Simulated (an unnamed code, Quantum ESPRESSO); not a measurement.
# LiH (Fm-3m): Raman and infrared activity, part 3 of 3

Wanted: vibrational spectra of LiH (Fm-3m) from linear and non-linear response.

Quantum ESPRESSO 8.0 development, patched; DFT LDA, scalar-relativistic, plane waves, PseudoDojo norm-conserving pseudopotentials.

So far. Step 5 (Linear response at Γ): The acoustic modes at Γ come out as far as 1.6 cm⁻¹ from zero, where they should vanish, a small numerical error; the Born charges miss their sum rule by 0.0096 e, which is good. Step 6 (Zone-centre analysis): The rule moves no optical mode by more than 0.1 cm⁻¹. The relaxed cell has a = 3.910 Å (conventional setting).

The database entry behind the starting cell differs from later determinations by our own check (the deuteride, about 0.2 % short), so it need not match the best structure at ambient conditions.

### 8. The LO-TO splitting (1 0 0)

A longitudinal polar mode sets up a macroscopic field that stiffens it; the term hangs on the direction from which q goes to zero.

File dynmat.in:

```
&INPUT
  fildyn = 'g.dyn'
  asr    = 'simple'
  fileig = 'dynmat.eig'
  q(1)   = 1.0
  q(2)   = 0.0
  q(3)   = 0.0
/
```

Started as:

```sh
> dynmat.x -in dynmat.in > dynmat.out
```

Output:

```text
[banner, memory and clock lines left out]
Program DYNMAT v.8.0dev

     Reading Dynamical Matrix from file g.dyn
     ...Force constants read
     ...epsilon and Z* read
     ...Raman cross sections read

     Polarizability (A^3 units)
     multiply by 0.416905 for Clausius-Mossotti correction (not under assume_isolated = 'mt')
         4.988350    0.000000   -0.000000
         0.000000    4.988350   -0.000000
         0.000000    0.000000    4.988350

     IR activities are in (D/A)^2/amu units

# mode   [cm-1]    [THz]      IR
    1     -0.00   -0.0000    0.0000
    2      0.00    0.0000    0.0000
    3      0.00    0.0000    0.0000
    4    646.03   19.3676   28.3783
    5    646.03   19.3676   28.3783
    6   1094.11   32.8006   28.3783
```

This step gave:

- highest mode moved by the LO-TO term: 1094 cm⁻¹

Zone-centre frequencies as printed; negative means imaginary. Modes:

```tsv
mode	frequency (cm⁻¹)
1	0
2	0
3	0
4	646
5	646
6	1094
```

The field moves one mode, from 646 to 1094 cm⁻¹; the others stay.

### 9. A second program

A second program on the same cell, potentials, cutoff and meshes tests the implementation of the phonon response, not its convergence. Its field response is summed in its own way. Its k mesh is centred on Γ.

This step: DFT LDA, scalar-relativistic, plane waves, PseudoDojo norm-conserving pseudopotentials (unnamed code).

File input.yaml:

```yaml
crystal:
  lattice:
    - [-1.9548088064, 0.0, 1.9548088064]
    - [0.0, 1.9548088064, 1.9548088064]
    - [-1.9548088064, 1.9548088064, 0.0]
  atoms:
    - { symbol: Li, position: [0.0, 0.0, 0.0] }
    - { symbol: H, position: [0.5, 0.5, 0.5] }
kpoints:
  mp_grid: { grid: [8, 8, 8] }
hamiltonian:
  xc: lda
  pseudopotentials: { kind: nc, accuracy: standard }
scf:
  occupations: { method: fixed }
output:
  eigenvalues: true
basis:
  ecutwfc: 1006.821
phonons:
  method: dfpt
  dielectric: true
  rigid_motions: translations
  raman: true
```

Started as:

```sh
> dft run input.yaml --threads 2 --pin off --max-ram 4096MiB --backend cpu --events-out ev --progress --plain --runs-dir out
```

Output:

```text
Warning: basis.ecutwfc = 1006.821 eV is below the records' recommended 1006.821291 eV, and the density's cutoff is lower with it unless basis.ecutrho_ratio is high enough to keep the records' density cutoff: compare with a run at a higher cutoff
Engine: dft, x86_64-unknown-linux-gnu
Pseudopotentials: kind: nc
Pseudopotential: Li, nc, valence charge 3, recommended cutoff 1006.821291 eV (normal), Li.nc.paw (PseudoDojo's, or run here from an input of PseudoDojo's; its table is named by hamiltonian.pseudopotentials.accuracy)
Pseudopotential: H, nc, valence charge 1, recommended cutoff 1006.821291 eV (normal), H.nc.paw (PseudoDojo's, or run here from an input of PseudoDojo's; its table is named by hamiltonian.pseudopotentials.accuracy)
Functional definition: SPW92
  exchange = slater_x
  correlation = pw_c
Crystal: 2 atoms, lattice volume = 14.940 Å³
Basis set: ecut = 1006.821 eV, 1067 PW (Γ), exchange–correlation on 60×60×60 points (8 copies of the dense FFT grid, shifted against one another)
Bands: 6, of which v1, the nominal top of the filled ones, is band 2 counted from 1 (1 counted from 0)
Symmetry: 48 space group operations
k-points: 59 of 512 (irreducible under 8 space group operations, time reversal used)
Non-local potential: Li, projectors of the file, l = 0: 2, l = 1: 2
Non-local potential: H, projectors of the file, l = 0: 2, l = 1: 1
Initial density: superposition of atomic densities (chi_scale 0.1, normalization cell, long waves kept (reshape's long-wave potential 0.00 eV rms))
Initial wavefunctions: pseudopotential atomic-orbital guess
Functional: x = slater, c = lda
SCF iter   1: F=—  HF=-210.394797 eV  |F-HF|=—  |Δ(HF+E_count)|=         —  Δρ=6.35e-2  dr2=5.18e-1  ethr=3.10e-3  ⟨swp⟩=4.0  Hψ=2825  notcnv=0  defer=6
preconditioner: auto → none  [insulator: Δε(μ)=3.339 eV  Ē_g=15.040 eV  n_scr=0 (ndim 8)  ℏωp=13.6 eV  f_vac=0.000  ε∞_Penn≈1.8]
SCF iter   2: F=—  HF=-210.225066 eV  |F-HF|=—  |Δ(HF+E_count)|=   1.70e-1  Δρ=1.91e-2  dr2=5.09e-2  ethr=3.10e-3  ⟨swp⟩=1.9  Hψ=926  notcnv=0  defer=100
SCF iter   3: F=—  HF=-210.207783 eV  |F-HF|=—  |Δ(HF+E_count)|=   1.73e-2  Δρ=1.48e-3  dr2=1.08e-4  ethr=1.27e-3  ⟨swp⟩=2.5  Hψ=491  notcnv=0  defer=100
SCF iter   4: F=—  HF=-210.207854 eV  |F-HF|=—  |Δ(HF+E_count)|=   7.07e-5  Δρ=8.18e-5  dr2=9.72e-7  ethr=2.70e-6  ⟨swp⟩=2.1  Hψ=514  notcnv=0  defer=108
SCF iter   5: F=—  HF=-210.207852 eV  |F-HF|=—  |Δ(HF+E_count)|=   1.38e-6  Δρ=1.34e-6  dr2=8.68e-11  ethr=2.50e-12  ⟨swp⟩=6.8  Hψ=2178  notcnv=0
SCF iter   6: F=-210.207852 eV  HF=-210.207852 eV  |F-HF|=9.09e-13  |Δ(HF+E_count)|=  5.25e-11  Δρ=1.96e-7  dr2=1.44e-12  ethr=2.17e-12  ⟨swp⟩=3.0  Hψ=1186  notcnv=0
SCF 1 converged in 6 iterations: F = -210.207852 eV  dr2 = 1.44e-12
DFPT response loops at Γ: preconditioner auto → none (the input reference at scf.mixing.eps_inf says where Resta's filter doesn't serve); β = 0.50; Broyden in place of MSR1
── the response to a field inside a basis, on 14×14×14 k-points: an SCF that follows is theirs, and a resumed run solves both again ──
Bands: 3, of which v1, the nominal top of the filled ones, is band 2 counted from 1 (1 counted from 0)
k-points: 280
Initial density: handed on by an earlier stage of this run
Initial wavefunctions: pseudopotential atomic-orbital guess (no wavefunctions were taken with the density)
Eigensolver: Dense (280 Hₖ)
SCF iter   1: F=—  HF=-210.208019 eV  |F-HF|=—  |Δ(HF+E_count)|=         —  Δρ=8.99e-5  dr2=3.80e-7  ethr=1.00e-1
preconditioner: auto → none  [insulator: Δε(μ)=2.583 eV  Ē_g=9.307 eV  n_scr=0 (ndim 8)  ℏωp=13.6 eV  f_vac=0.000  ε∞_Penn≈3.1]
SCF iter   2: F=—  HF=-210.208019 eV  |F-HF|=—  |Δ(HF+E_count)|=   3.85e-8  Δρ=4.13e-5  dr2=4.66e-8  ethr=9.50e-9
SCF iter   3: F=—  HF=-210.208019 eV  |F-HF|=—  |Δ(HF+E_count)|=   1.18e-8  Δρ=7.51e-6  dr2=6.19e-10  ethr=1.16e-9
SCF iter   4: F=-210.208019 eV  HF=-210.208019 eV  |F-HF|=1.14e-13  |Δ(HF+E_count)|=  8.28e-10  Δρ=5.15e-8  dr2=4.36e-14  ethr=1.55e-11
SCF 1 converged in 4 iterations: F = -210.208019 eV  dr2 = 4.36e-14
DFPT response loops at Γ: mixed as the last ones told, above
DFPT response loops at Γ: mixed as the last ones told, above
WARN: field response: ε∞ stands inside a basis, on 14×14×14 points; the force constants stand on the 8×8×8 k-mesh, whose period is 10.97 times the interband length at k = (0.0000, -0.5000, -0.5000), direct gap 2.544 eV, under 14: take them and everything formed from them as unconverged, and compare with a denser kpoints.mp_grid
SCF converged after 6 iterations
Free energy (F): -210.207852 eV
Harris-Foulkes:  -210.207852 eV  (|F-HF|=9.09e-13)
Internal energy: -210.207852 eV  (E = F + TS)
E sigma→0 (E₀):  -210.207852 eV
Fermi energy:    1.040122 eV
--- Per-component energies (eV) ---
  E_band       = -87.749794
  E_kinetic    = 155.564004
  E_local      = -133.793143  (includes V_loc(G=0)·N_el)
  E_nonlocal   = -124.715312
  E_hartree    = 42.556117
  E_xc         = -53.345315
  E_vxc        = -69.917586  (∫ρ·V_xc dr)
  E_ewald      = -96.474203
  E_smearing   = -0.000000  (= −TS)
  E_closure    = -0.000000  (closes the sum)
  Σ components = -210.207852   (vs F -210.207852, Δ=0.00e0)
--- Band table (eV; the first three rows and the last of 59) ---
  k-point 0: bands = ["-42.3562", "-4.7977", "18.1653", "19.2071", "19.2071", "19.2071"]
  k-point 1: bands = ["-42.3461", "-4.5210", "15.3686", "18.2421", "18.6294", "18.6294"]
  k-point 2: bands = ["-42.3216", "-3.7243", "10.8983", "16.7271", "17.8911", "17.8911"]
  k-point 58: bands = ["-42.2661", "1.0401", "3.5841", "11.7980", "11.7980", "15.1781"]
--- Phonons (Γ-DFPT): 2 representative perturbations + reference, on 59 of 512 k-points (Σ response iterations 6) ---
  k mesh reduced under 8 symmetry operations, with k and −k counted as one. Each operation leaves every solved perturbation unchanged. A smaller set is not considered because the run solves the response to a homogeneous field
  ASR residual: 1.011e-4 → 0.000e0 eV/Å²; symmetrization residual: 6.647e-8 eV/Å²
  ASR residual per site (eV/Å²): 1.01e-4 3.68e-5
  Γ frequencies (cm⁻¹): 0.00 0.00 0.00 645.97 645.97 645.97
  ε∞ (high-frequency dielectric tensor):
        4.981915     0.000000     0.000000
        0.000000     4.981915    -0.000000
        0.000000    -0.000000     4.981915
  ε⁰ (static dielectric tensor: ions relaxed, cell fixed):
       14.416251    -0.000000    -0.000000
       -0.000000    14.416251    -0.000000
       -0.000000    -0.000000    14.416251
  ε⁰ − ε∞ (ionic part):
        9.434336    -0.000000    -0.000000
       -0.000000     9.434336    -0.000000
       -0.000000    -0.000000     9.434336
  softest optical mode at Γ: 645.97 cm⁻¹; the repairs (sum rule, projections) moved no ω² at Γ by more than (3.17 cm⁻¹)²
  Born effective charges Z* (e; rows j = field, columns β = displacement):
    site 0:
         1.02567    0.00000   -0.00000
        -0.00000    1.02567    0.00000
         0.00000   -0.00000    1.02567
    site 1:
        -1.02567   -0.00000    0.00000
         0.00000   -1.02567   -0.00000
        -0.00000    0.00000   -1.02567
  Z* charge neutrality: 8.137e-5 e pre-enforcement
  solved inside a basis spanned on kpoints, on 14×14×14 k-points transformed towards the longest dipole: ε∞ is read to err by 2.0e-2, Z* by 1.0e-2 e (field_mesh: kpoints solves on kpoints); Z* is corrected for what the basis lacks
  Raman tensors (in the event stream and the table raman_tensors.tsv): an entry may err by 2.7e-4 Å², one of the second-order susceptibility by 9.6e-20 pm/V (basis, points and sum rule); their sum over the sites missed zero by 2.347e-21 Å² ahead of its enforcement
  optical modes at Γ without the LO–TO term, one row a degenerate level:
      ω (cm⁻¹)  modes    IR ((D/Å)²/amu)  static Raman (Å⁴/amu)  depolarisation
        645.97      3            82.7250                 0.0000               —
  optical modes at Γ + LO–TO along q̂ = [1.0000, 0.0000, 0.0000]:
      ω (cm⁻¹)  modes    IR ((D/Å)²/amu)  static Raman (Å⁴/amu)  depolarisation
        645.97      2            55.1500                 0.0000               —
       1098.85      1            27.5750                 0.0000               —
  optical modes at Γ + LO–TO along q̂ = [0.0000, 1.0000, 0.0000]:
      ω (cm⁻¹)  modes    IR ((D/Å)²/amu)  static Raman (Å⁴/amu)  depolarisation
        645.97      2            55.1500                 0.0000               —
       1098.85      1            27.5750                 0.0000               —
  optical modes at Γ + LO–TO along q̂ = [0.0000, 0.0000, 1.0000]:
      ω (cm⁻¹)  modes    IR ((D/Å)²/amu)  static Raman (Å⁴/amu)  depolarisation
        645.97      2            55.1500                 0.0000               —
       1098.85      1            27.5750                 0.0000               —
```

The job ended after 28 s (2 threads; peak memory 0.56 GiB; 54 s of CPU time).

Read from the output:

```
sum-rule residual before enforcement             : 1.01e-4 eV/Å²
miss of the charge sum rule                      : 8.14e-5 e
estimated error of the dielectric tensor         : 0.01964
estimated error of the Born charges              : 0.01002 e
mean high-frequency dielectric constant          : 4.982
largest Born charge in size (third of the trace) : 1.026 e
mean static dielectric constant                  : 14.42
highest mode moved by the LO-TO term             : 1099 cm⁻¹
```

Transverse modes. Infrared lines, with heights relative to the strongest:

```tsv
position (cm⁻¹)	label	IR intensity ((D/Å)²/amu), degenerate modes summed, relative
646	T1u	100
```

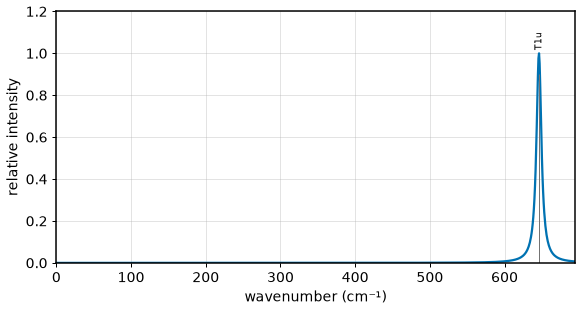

The infrared spectrum, broadened with Lorentzians of width 8 cm⁻¹; bars mark the lines.

The log warns that the force constants on this k mesh are to be taken as unconverged.

### 10. The two compared: QE PseudoDojo and the unnamed code, PseudoDojo

Numbers from this step:

* root-mean-square difference: 0.06 cm⁻¹
* largest difference: 0.06 cm⁻¹

Frequencies side by side, by row:

```tsv
q (reciprocal lattice)	mode	QE PseudoDojo (cm⁻¹)	unnamed code, PseudoDojo (cm⁻¹)
0 0 0	1	0	0
0 0 0	2	0	0
0 0 0	3	0	0
0 0 0	4	646	646
0 0 0	5	646	646
0 0 0	6	646	646
```

The two runs side by side. Further quantities:

```tsv
quantity	QE PseudoDojo	unnamed code, PseudoDojo
mean ε∞	5.196	4.982
largest Born charge in size (e; the first before, the second after the charge sum rule)	1.045	1.026
summed IR intensity ((D/Å)²/amu)	85.14	82.72
```

At the zone centre the largest difference (acoustic modes at Γ apart) is 0.009 % of the highest mode; ε∞ differs by 4.3 %.

### 11. Outcome

```json
{
  "space group after relaxation": "Fm-3m",
  "volume per atom": "7.47 Å³",
  "gap on the k-mesh": "2.54 eV",
  "highest optical zone-centre mode (no LO-TO term)": "646.0 cm⁻¹",
  "highest mode moved by the LO-TO term (probably not converged in the k mesh)": "1094 cm⁻¹",
  "mean high-frequency dielectric constant (probably not converged in the k mesh)": "5.20",
  "largest Born charge in size (third of the trace) (probably not converged in the k mesh)": "1.05 e",
  "mean static dielectric constant (probably not converged in the k mesh)": "14.9",
  "imaginary optical modes at the zone centre (no q mesh in this session)": "none",
  "largest difference from the unnamed code, PseudoDojo": "0.06 cm⁻¹"
}
```

In words: No mode is Raman active in this structure; the strongest infrared line lies at 646 cm⁻¹. At the LDA level the optical modes of LiH (Fm-3m) at the zone centre (no LO-TO term) lie at 646 cm⁻¹. Along the directions run, the highest mode that the macroscopic field moves lies at 1094 cm⁻¹. Lattice motion raises the mean dielectric constant from 5.196 to 14.90. ε∞, the Born charges and what follows from them are probably not converged in the k mesh. The Lyddane-Sachs-Teller relation holds: (ωLO/ωTO)² is 2.87 and ε₀/ε∞ is 2.87. QE PseudoDojo and the unnamed code, PseudoDojo agree to 0.06 cm⁻¹ (0.009 % of the highest mode compared) on all solved modes but the acoustic ones at Γ, without the LO-TO term. The highest LO mode, which hangs on the field response, is 1094 against 1099 cm⁻¹. The mean ε∞ is 5.196 against 4.982: the first is summed on the ground state's k mesh, while the unnamed code refines the mesh of its field response. These are harmonic frequencies at zero temperature: anharmonic shifts and linewidths and thermal expansion are left out. The unnamed code's log warns that force constants on this k mesh are to be taken as unconverged, an error that the frequencies of both programs share. The build is a development version in which the Raman tensors of release 7.5 are mended; dynmat.x leaves out the electro-optic term of LO lines.

[Host names and launcher messages were left out of these logs when they were recorded.]

[Logs are printed without paths, hosts, clocks, repeated set-up lines and the standing remarks that a program may print on its own settings, such as how far it seeks lower states.]

[Hosts, paths, dates, database ids (printed as entryN), source tags and the programs' standing remarks are cut or masked in the printed files.]
